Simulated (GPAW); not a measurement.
## Core-hole calculation of the P K edge in LiPF6 (R-3)

Aim: the near-edge shape at the P K edge of LiPF6 (R-3), and what the core hole does to it.

Program: GPAW 26.7.0. Level of theory: X-ray absorption from dipole matrix elements to empty bands, plane-wave PAW LDA. Results are calculated unless marked as measured.

**1. Starting point**

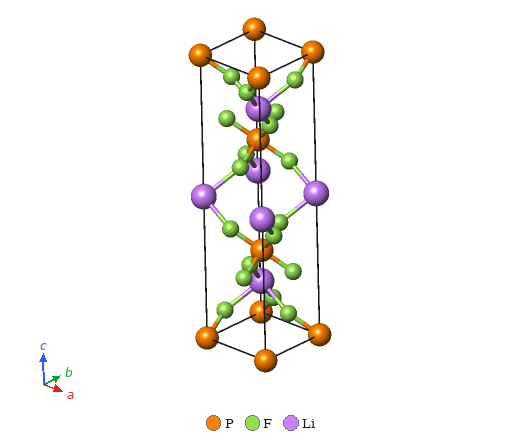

Start, viewed slightly off an axis; phosphorus orange, fluorine green, lithium purple. This picture shows the conventional cell, with its axes. Bonds to atoms that aren't drawn are left out. Some periodic images of atoms are drawn too.

**2. The field without a hole**

The ground state comes first: it tells whether the system has a gap, which decides how the excited electron is treated.

scf.py

```python
import numpy as np
from ase import Atoms
from ase.parallel import parprint, paropen
from gpaw import GPAW, PW, FermiDirac, Mixer, MixerDif, setup_paths
from gpaw.test import gen
setup_paths.insert(0, '.')
gen('P', name='nch1s', xcname='LDA', corehole=(1, 0, 0), write_xml=True)
from gpaw.mpi import world
world.barrier()

atoms = Atoms('PF6Li',
    cell=[[2.40126302, 1.38636985, 4.15377473],
     [-2.40126302, 1.38636985, 4.15377473],
     [0, -2.7727397, 4.15377473]],
    scaled_positions=[[0, 0, 0],
     [0.32608429, 0.1169386, 0.7813682],
     [0.7813682, 0.32608429, 0.1169386],
     [0.1169386, 0.7813682, 0.32608429],
     [0.2186318, 0.67391571, 0.8830614],
     [0.8830614, 0.2186318, 0.67391571],
     [0.67391571, 0.8830614, 0.2186318],
     [0.5, 0.5, 0.5]],
    pbc=True)
atoms.calc = calc = GPAW(legacy_gpaw=True, mode=PW(500, force_complex_dtype=True), xc='LDA', setups={0: 'nch1s'},
    kpts={'size': (6, 6, 6), 'gamma': True}, occupations=FermiDirac(0.05),
    charge=0, mixer=Mixer(0.1, 5, 50), maxiter=150,
    convergence={'density': 0.0001, 'eigenstates': 1e-6}, txt='scf.txt')
energy = atoms.get_potential_energy() + calc.get_reference_energy()
ef = calc.get_fermi_level()
out = dict(energy=energy, fermi=ef, forces=atoms.get_forces().tolist())
parprint(f'all-electron energy {energy:.4f} eV, Fermi level {ef:.4f} eV')
ev = np.array([[calc.get_eigenvalues(k, s) for k in range(len(calc.get_ibz_k_points()))] for s in range(calc.get_number_of_spins())])
out['homo'], out['lumo'], out['counts'] = ev[ev < ef].max(), ev[ev > ef].min(), sorted(set((ev < ef).sum((0, 2)).tolist()))
out['filled'] = (ev[:, 0] < ef).sum(1).tolist()
import json
with paropen('out.json', 'w') as f:
    json.dump(out, f)
```

Command:

```
> OMP_NUM_THREADS=1 mpirun -n 4 gpaw python scf.py
```

Numbers of over 12 decimals in the logs are rounded to 6 here.

The program printed:

```text
Input parameters:
  convergence: {density: 0.0001,
                eigenstates: 1e-06}
  kpts: {gamma: True,
         size: (6, 6, 6)}
  maxiter: 150
  mixer: {backend: pulay,
          beta: 0.1,
          method: separate,
          nmaxold: 5,
          weight: 50}
  mode: {ecut: 500.0,
         force_complex_dtype: True,
         name: pw}
  occupations: {fixmagmom: False,
                name: fermi-dirac,
                width: 0.05}
  setups: {0: nch1s}

Initialize ...

[... PAW data sets ...]

Reference energy: -25665.967359  # eV

Spin-paired calculation

[... convergence settings ...]
Symmetries present (total): 2
  [... symmetry matrices ...]

216 k-points: 6 x 6 x 6 Monkhorst-Pack grid + [1/12,1/12,1/12]
112 k-points in the irreducible part of the Brillouin zone
       k-points in crystal coordinates                weights
   0:     0.00000000    0.00000000    0.00000000          1/216
   1:     0.00000000    0.00000000    0.16666667          2/216
   2:     0.00000000    0.00000000    0.33333333          2/216
   3:     0.00000000    0.00000000    0.50000000          1/216
   4:     0.00000000    0.16666667   -0.33333333          2/216
   5:     0.00000000    0.16666667   -0.16666667          2/216
   6:     0.00000000    0.16666667    0.00000000          2/216
   7:     0.00000000    0.16666667    0.16666667          2/216
   8:     0.00000000    0.16666667    0.33333333          2/216
   9:     0.00000000    0.16666667    0.50000000          2/216
          ...
 111:     0.50000000    0.50000000    0.50000000          1/216

Wave functions: Plane wave expansion
  Cutoff energy: 500.000 eV
  Number of coefficients (min, max): 2089, 2124
  Pulay-stress correction: 0.000000 eV/Ang^3 (de/decut=0.000000)
  Using FFTW library
  Wavefunction extrapolation:
    Improved wavefunction reuse through dual PAW basis

Occupation numbers: Fermi-Dirac:
  width: 0.0500  # eV

Eigensolver
   Davidson(niter=2)

Densities:
  Coarse grid: 27*27*27 grid
  Fine grid: 54*54*54 grid
  Total Charge: 0.000000

Density mixing:
  Method: separate
  Backend: pulay
  Linear mixing parameter: 0.1
  old densities: 5
  Width of damping distribution: 1.1
  Damping of long wavelength oscillations: 50

[... Hamiltonian set-up ...]
Number of atoms: 8
Number of atomic orbitals: 32
Number of bands in calculation: 32
Number of valence electrons: 48
Bands to converge: occupied

... initialized

Initializing position-dependent things.

Density initialized from atomic densities
Creating initial wave functions:
  32 bands from LCAO basis set

            F
         F      F
            Li
        F      F
            F

            P

Atomic positions and initial magnetic moments

Positions:
   0 P      0.000000    0.000000    0.000000    ( 0.0000,  0.0000,  0.0000)
   1 F      0.502214   -1.552337    5.085845    ( 0.0000,  0.0000,  0.0000)
   2 F      1.093256    1.211098    5.085845    ( 0.0000,  0.0000,  0.0000)
   3 F     -1.595470    0.341239    5.085845    ( 0.0000,  0.0000,  0.0000)
   4 F     -1.093256   -1.211098    7.375479    ( 0.0000,  0.0000,  0.0000)
   5 F      1.595470   -0.341239    7.375479    ( 0.0000,  0.0000,  0.0000)
   6 F     -0.502214    1.552337    7.375479    ( 0.0000,  0.0000,  0.0000)
   7 Li     0.000000    0.000000    6.230662    ( 0.0000,  0.0000,  0.0000)

Unit cell:
           periodic     x           y           z      points  spacing
  1. axis:    yes    2.401263    1.386370    4.153775    27     0.1461
  2. axis:    yes   -2.401263    1.386370    4.153775    27     0.1461
  3. axis:    yes    0.000000   -2.772740    4.153775    27     0.1461

  Lengths:   4.994190   4.994190   4.994190
  Angles:   57.476811  57.476811  57.476811

Effective grid spacing dv^(1/3) = 0.1615

iter:   1   -46.105632
iter:   2   -44.840160   -1.45  -1.10
iter:   3   -43.376514   -0.75  -1.19
iter:   4   -43.482834   -1.92  -1.56
iter:   5   -43.367427   -1.84  -1.85
iter:   6   -43.371173   -3.90  -2.86
iter:   7   -43.367716c  -4.05  -2.61
iter:   8   -43.367299c  -4.42  -2.98
iter:   9   -43.367274c  -5.75  -3.28
iter:  10   -43.367204c  -5.00  -3.42
iter:  11   -43.367206c  -6.21c -4.39c

Converged after 11 iterations.

Dipole moment: (-0.000000, -0.000000, -0.000000) |e|*Ang

Energy contributions relative to reference atoms: (reference = -25665.967359)

Kinetic:        +42.143613
Potential:      -36.898001
External:        +0.000000
XC:             -49.872239
Entropy (-ST):   -0.000000
Local:           +1.259421
SIC:             +0.000000
--------------------------
Free energy:    -43.367206
Extrapolated:   -43.367206

Showing only first 2 kpts
 Kpt  Band  Eigenvalues  Occupancy
  0    22     -1.19682    2.00000
  0    23     -1.19682    2.00000
  0    24      6.88108    0.00000
  0    25     10.64037    0.00000

  1    22     -1.21023    2.00000
  1    23     -1.19517    2.00000
  1    24      7.18747    0.00000
  1    25     10.48822    0.00000

Fermi level: 2.08563

Gap: 8.076 eV
Transition (v -> c):
  (s=0, k=6, n=23, [0.00, 0.17, 0.00]) -> (s=0, k=0, n=24, [0.00, 0.00, 0.00])
Direct/indirect transitions are different
Direct gap: 8.078 eV
Transition at: (s=0, k=0, n=23, [0.00, 0.00, 0.00])

Forces in eV/Ang:
  0 P     0.00000    0.00000    0.00000
  1 F     0.07107    0.13104    0.10106
  2 F    -0.14903   -0.00397    0.10106
  3 F     0.07795   -0.12708    0.10106
  4 F     0.14903    0.00397   -0.10106
  5 F    -0.07795    0.12708   -0.10106
  6 F    -0.07107   -0.13104   -0.10106
  7 Li    0.00000    0.00000    0.00000
Scalar-relativistic atomic LDA calculation for P (Phosphorus, Z=15)
Core hole in 1s state (1s occupation: 2.0)
450 radial gridpoints.
|------------------------------------------------|
|------------------------------------------------|
[... the atom generator's iteration count ...]

Energy contributions:
-------------------------
Kinetic:     +341.479749
XC:           -21.839194
Potential:   -660.402537
-------------------------
Total:       -340.761981

state      eigenvalue         ekin         rmax
-----------------------------------------------
1s^2.0 :   -76.281580   106.327718        0.068
2s^2.0 :    -6.362337    15.621703        0.420
2p^6.0 :    -4.575935    14.804944        0.354
3s^2.0 :    -0.515028     2.181743        1.565
3p^3.0 :    -0.205646     1.462587        1.827
-----------------------------------------------
(units: Bohr and Hartree)

Generating PAW setup
Kinetic energy of the core from tauc = 333.550059
Cutoffs:
rc(s)=1.800
rc(p)=1.800
rc(d)=1.800
rc(vbar)=1.620
rc(comp)=1.800
rc(nct)=1.800

Kinetic energy of the core states: 332.728503
Charge: 0.0
Core electrons: 10.0
Valence electrons: 5.0
Pseudo-core charge: 0.181656
Shape function alpha=3.086
Pseudo-electron charge 5.454854
state    eigenvalue         norm
--------------------------------
3s(2) :    -0.515028     1.126397
*s    :     0.484972
3p(3) :    -0.205646     1.006802
*p    :     0.794354
*d    :     0.000000
--------------------------------

Diagonalizing with gridspacing h=0.050

state   all-electron     PAW
-------------------------------
3s:      -0.515028    -0.515337
3p:      -0.205646    -0.205904
*d:                    0.038554
*f:                    0.072541
-------------------------------
all-electron energy -25709.3346 eV, Fermi level 2.0856 eV
```

Elapsed: 27 s, on 4 MPI ranks of AMD EPYC 9R14 (Zen 4), shared host; peak memory 0.25 GiB.

The mesh shows a gap of 8.08 eV, so the hole is first treated in a charged cell, without the excited electron.

**3. Spectrum without a core hole, P atom 1**

Without a hole the spectrum is the empty density of states of the right symmetry on the absorber, weighted by matrix elements. It needs only the small cell and serves as the baseline. The data set with a hole of occupation 0 only carries the core orbital.

The absorber has 6 F at 1.62 Å (octahedral, site symmetry -3).

xas.py

```python
import numpy as np
from ase import Atoms
from ase.parallel import parprint, paropen
from gpaw import GPAW, PW, FermiDirac, Mixer, MixerDif, setup_paths
from gpaw.test import gen
setup_paths.insert(0, '.')
gen('P', name='nch1s', xcname='LDA', corehole=(1, 0, 0), write_xml=True)
from gpaw.mpi import world
world.barrier()

atoms = Atoms('PF6Li',
    cell=[[2.40126302, 1.38636985, 4.15377473],
     [-2.40126302, 1.38636985, 4.15377473],
     [0, -2.7727397, 4.15377473]],
    scaled_positions=[[0, 0, 0],
     [0.32608429, 0.1169386, 0.7813682],
     [0.7813682, 0.32608429, 0.1169386],
     [0.1169386, 0.7813682, 0.32608429],
     [0.2186318, 0.67391571, 0.8830614],
     [0.8830614, 0.2186318, 0.67391571],
     [0.67391571, 0.8830614, 0.2186318],
     [0.5, 0.5, 0.5]],
    pbc=True)
atoms.calc = calc = GPAW(legacy_gpaw=True, mode=PW(500, force_complex_dtype=True), xc='LDA', setups={0: 'nch1s'},
    kpts={'size': (6, 6, 6), 'gamma': True}, occupations=FermiDirac(0.02),
    charge=0, mixer=Mixer(0.1, 5, 50), maxiter=150,
    convergence={'density': 0.0001, 'eigenstates': 1e-6}, txt='scf.txt')
energy = atoms.get_potential_energy() + calc.get_reference_energy()
ef = calc.get_fermi_level()
out = dict(energy=energy, fermi=ef, forces=atoms.get_forces().tolist())
parprint(f'all-electron energy {energy:.4f} eV, Fermi level {ef:.4f} eV')
ev = np.array([[calc.get_eigenvalues(k, s) for k in range(len(calc.get_ibz_k_points()))] for s in range(calc.get_number_of_spins())])
out['homo'], out['lumo'], out['counts'] = ev[ev < ef].max(), ev[ev > ef].min(), sorted(set((ev < ef).sum((0, 2)).tolist()))
out['filled'] = (ev[:, 0] < ef).sum(1).tolist()

from ase.units import Ha
from gpaw.xas import dipole_matrix_elements
nb = int(calc.get_number_of_electrons() / 2) + 53
top, nb = nb, nb + 8 + nb // 12
nscf = calc.fixed_density(kpts={'size': (6, 6, 6), 'gamma': True}, nbands=nb,
    convergence={'bands': top, 'eigenstates': 5e-3}, maxiter=60, txt='nscf.txt')
cell = atoms.cell.array
ops = [cell.T @ U.T @ np.linalg.inv(cell.T) for U in nscf.wfs.kd.symmetry.op_scc]
filled = [24]  # bands filled in the ground state, by spin
E = np.arange(-25, 34, 0.1)
fwhm = np.interp(E, [4, 25], [0.9, 3.5])
Y, X, zero, highest = 0, 0, 1e9, 1e9
for spin in range(nscf.get_number_of_spins()):
    wfs = nscf.wfs
    mine = wfs.bd.get_slice()  # this rank's bands
    A = dipole_matrix_elements(wfs.setups[0])
    eps = np.zeros((wfs.kd.nibzkpts, nb))
    d = np.zeros((3, A.shape[1], wfs.kd.nibzkpts, nb), complex)
    for kpt in wfs.kpt_u:
        if kpt.s == spin and 0 in kpt.P_ani:
            eps[kpt.k, mine] = kpt.eps_n * Ha
            d[:, :, kpt.k, mine] = (kpt.weight * wfs.nspins / 2) ** 0.5 * np.inner(A, kpt.P_ani[0])
    world.sum(eps)
    world.sum(d)
    T = np.einsum('amkn,bmkn->abkn', d, d.conj()).real
    T = sum(np.einsum('ai,ijkn,bj->abkn', R, T, R) for R in ops) / len(ops)
    empty = np.ones_like(eps, bool) & (np.arange(nb) >= filled[spin])
    zero, highest = min(zero, eps[empty].min()), min(highest, eps[:, top - 1].min())
    lines = [(eps, T, empty)] if spin == 0 else lines + [(eps, T, empty)]
for eps, T, empty in lines:
    f = np.einsum('aakn->akn', T).reshape(3, -1)
    x = eps.ravel() - zero
    w = np.interp(x, E, fwhm) / 2.35482
    g = np.exp(-0.5 * ((E[:, None] - x) / w) ** 2) / (w * (2 * np.pi) ** 0.5)
    Y = Y + (f * empty.ravel()) @ g.T
    X = X + (f * ~empty.ravel()) @ g.T
out.update(E=E.round(2).tolist(), xas=Y.tolist(), xes=X.tolist(), zero=zero, valid=highest - zero, nk=len(eps), nb=nb)
for i in range(0, len(E), 10):
    parprint(f'{E[i]:7.2f}', *(f'{v:10.3e}' for v in Y[:, i]))
import json
with paropen('out.json', 'w') as f:
    json.dump(out, f)
```

Command:

```
> OMP_NUM_THREADS=1 mpirun -n 4 gpaw python xas.py
```

The program printed:

```text
Input parameters:
  convergence: {density: 0.0001,
                eigenstates: 1e-06}
  kpts: {gamma: True,
         size: (6, 6, 6)}
  maxiter: 150
  mixer: {backend: pulay,
          beta: 0.1,
          method: separate,
          nmaxold: 5,
          weight: 50}
  mode: {ecut: 500.0,
         force_complex_dtype: True,
         name: pw}
  occupations: {fixmagmom: False,
                name: fermi-dirac,
[...]
*p    :     0.794354
*d    :     0.000000
--------------------------------

Diagonalizing with gridspacing h=0.050

state   all-electron     PAW
-------------------------------
3s:      -0.515028    -0.515337
3p:      -0.205646    -0.205904
*d:                    0.038554
*f:                    0.072541
-------------------------------
all-electron energy -25709.3346 eV, Fermi level 2.0856 eV
[...]
32.00  2.976e-06  2.976e-06  2.457e-06
  33.00  2.679e-06  2.679e-06  2.463e-06
[key lines of the parts left out:]
Converged after 11 iterations.
Dipole moment: (-0.000000, -0.000000, -0.000000) |e|*Ang
Free energy:    -43.367206
Fermi level: 2.08563
```

It took 64 s on 4 MPI ranks; peak memory 0.46 GiB.

The P K spectrum, P atom 1, no core hole (energy from the lowest empty level; intensity scaled to a mean of 1 over the first 20 eV; polarised curves are means over the symmetry-equivalent atoms):

| E (eV) | isotropic | ε ⊥ c | ε ∥ c |
| --- | --- | --- | --- |
| -2.0 | 0.00 | 0.00 | 0.00 |
| -0.5 | 0.00 | 0.00 | 0.00 |
| 1.0 | 0.01 | 0.01 | 0.01 |
| 2.5 | 0.00 | 0.00 | 0.00 |
| 4.0 | 1.11 | 1.15 | 1.05 |
| 5.5 | 4.25 | 4.17 | 4.40 |
| 7.0 | 3.09 | 3.36 | 2.53 |
| 8.5 | 2.34 | 2.03 | 2.94 |
| 10.0 | 0.49 | 0.52 | 0.43 |
| 11.5 | 0.28 | 0.32 | 0.19 |
| 13.0 | 0.37 | 0.40 | 0.30 |
| 14.5 | 0.37 | 0.39 | 0.32 |
| 16.0 | 0.39 | 0.44 | 0.29 |
| 17.5 | 0.28 | 0.29 | 0.27 |
| 19.0 | 0.26 | 0.22 | 0.32 |
| 20.5 | 0.29 | 0.26 | 0.36 |
| 22.0 | 0.33 | 0.30 | 0.37 |
| 23.5 | 0.38 | 0.35 | 0.45 |
| 25.0 | 0.47 | 0.45 | 0.51 |
| 26.5 | 0.53 | 0.55 | 0.49 |
| 28.0 | 0.48 | 0.51 | 0.42 |
| 29.5 | 0.40 | 0.43 | 0.34 |

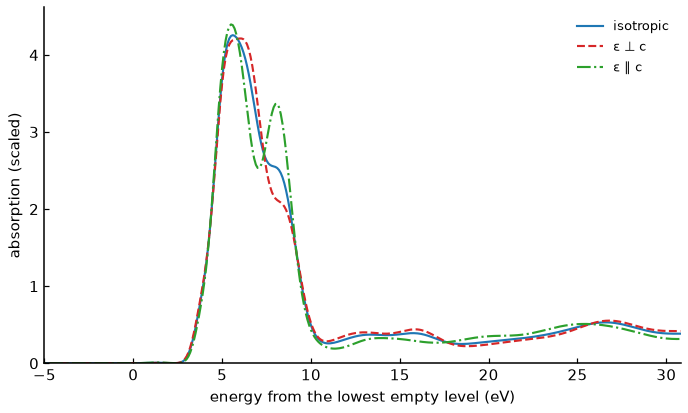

The P K edge, P atom 1, no core hole: main maxima at 5.6 and 15.7 eV.

Main maxima below 24 eV (height): 5.6 eV (4.26) and 15.7 eV (0.39). A K edge sees empty p states on the absorber.

The same matrix elements for filled bands give the P K emission of P atom 1 (ground-state approximation; energy from the lowest empty level, largest value 1):

| E (eV) | emission |
| --- | --- |
| -24.0 | 0.00 |
| -22.5 | 0.00 |
| -21.0 | 0.00 |
| -19.5 | 0.00 |
| -18.0 | 0.00 |
| -16.5 | 0.00 |
| -15.0 | 0.00 |
| -13.5 | 0.99 |
| -12.0 | 0.01 |
| -10.5 | 0.00 |
| -9.0 | 0.02 |
| -7.5 | 0.00 |
| -6.0 | 0.00 |
| -4.5 | 0.00 |
| -3.0 | 0.00 |
| -1.5 | 0.00 |
| 0.0 | 0.00 |
| 1.5 | 0.00 |
| 3.0 | 0.00 |

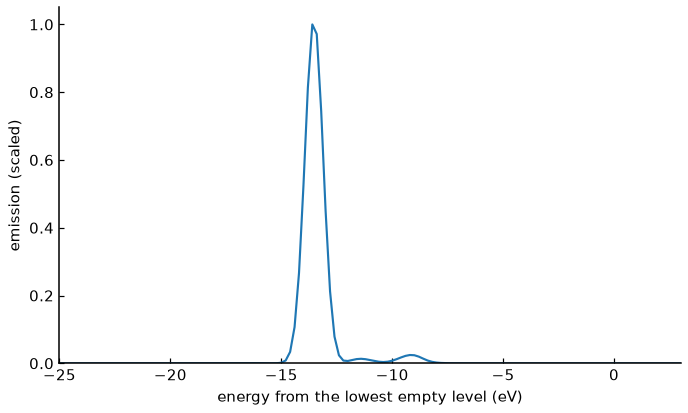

X-ray emission from the filled bands.

Emission maxima: -13.6 eV (1.00).

**4. Reference energy of the cell**

The photon energy needs a difference of total energies, so the cell and mesh of the coming hole run are first run without a hole.

This run holds the same structure in another cell (a 4.994 → 4.803 Å, b 4.994 → 4.803 Å, α 57.5 → 118.7°, β 57.5 → 90.0°, γ 57.5 → 120.0°).

scf.py, as its differences from that of step 2:

```diff
@@ -11,16 +11,16 @@
 atoms = Atoms('PF6Li',
-    cell=[[2.40126302, 1.38636985, 4.15377473],
-     [-2.40126302, 1.38636985, 4.15377473],
-     [0, -2.7727397, 4.15377473]],
+    cell=[[4.80252604, 0, 0],
+     [-2.40126302, -4.15910955, 0],
+     [0, 2.7727397, -4.15377473]],
     scaled_positions=[[0, 0, 0],
-     [0.32608429, 0.1169386, 0.7813682],
-     [0.7813682, 0.32608429, 0.1169386],
-     [0.1169386, 0.7813682, 0.32608429],
-     [0.2186318, 0.67391571, 0.8830614],
-     [0.8830614, 0.2186318, 0.67391571],
-     [0.67391571, 0.8830614, 0.2186318],
-     [0.5, 0.5, 0.5]],
+     [0.8830614, 0.55697711, 0.77560891],
+     [0.67391571, 0.89254751, 0.77560891],
+     [0.2186318, 0.1016932, 0.77560891],
+     [0.32608429, 0.10745249, 0.22439109],
+     [0.7813682, 0.8983068, 0.22439109],
+     [0.1169386, 0.44302289, 0.22439109],
+     [0.5, 0, 0.5]],
     pbc=True)
 atoms.calc = calc = GPAW(legacy_gpaw=True, mode=PW(500, force_complex_dtype=True), xc='LDA', setups={0: 'nch1s'},
-    kpts={'size': (6, 6, 6), 'gamma': True}, occupations=FermiDirac(0.05),
+    kpts={'size': (5, 5, 5), 'gamma': True}, occupations=FermiDirac(0.02),
     charge=0, mixer=Mixer(0.1, 5, 50), maxiter=150,
```

Command:

```
> OMP_NUM_THREADS=1 mpirun -n 4 gpaw python scf.py
```

The program printed:

```text
Input parameters:
  convergence: {density: 0.0001,
                eigenstates: 1e-06}
  kpts: {gamma: True,
         size: (5, 5, 5)}
  maxiter: 150
  mixer: {backend: pulay,
          beta: 0.1,
          method: separate,
          nmaxold: 5,
          weight: 50}
  mode: {ecut: 500.0,
         force_complex_dtype: True,
         name: pw}
  occupations: {fixmagmom: False,
                name: fermi-dirac,
[...]
--------------------------------
3s(2) :    -0.515028     1.126397
*s    :     0.484972
3p(3) :    -0.205646     1.006802
*p    :     0.794354
*d    :     0.000000
--------------------------------

Diagonalizing with gridspacing h=0.050

state   all-electron     PAW
-------------------------------
3s:      -0.515028    -0.515337
3p:      -0.205646    -0.205904
*d:                    0.038554
*f:                    0.072541
-------------------------------
all-electron energy -25709.3344 eV, Fermi level 2.0853 eV
[key lines of the parts left out:]
Converged after 11 iterations.
Dipole moment: (0.000000, -0.000000, 0.000000) |e|*Ang
Free energy:    -43.367088
Fermi level: 2.08530
```

Wall time 14 s (4 MPI ranks); peak memory 0.23 GiB; 52 s of CPU time.

Reference energy: -25709.334 eV with the cores included.

(Continued in part 2 of 3.)

[Banner, clock and machine lines of the logs are left out without a mark of their own.]

[Logs are printed without paths, hosts, clocks, repeated set-up lines and the standing remarks that a program may print on its own settings, such as how far it seeks lower states.]

[Hosts, paths, dates, database ids (printed as entryN), source tags and the programs' standing remarks are cut or masked in the printed files.]

[Lists of maxima count a maximum above −3 eV only where it reaches 4 % of the highest in the window and stands out from its surroundings by 2 % of it (1.5 % where it reaches 55 %); shoulders and weaker maxima are passed over, and of the rest the first, up to two pre-edge ones and the few strongest are named.]
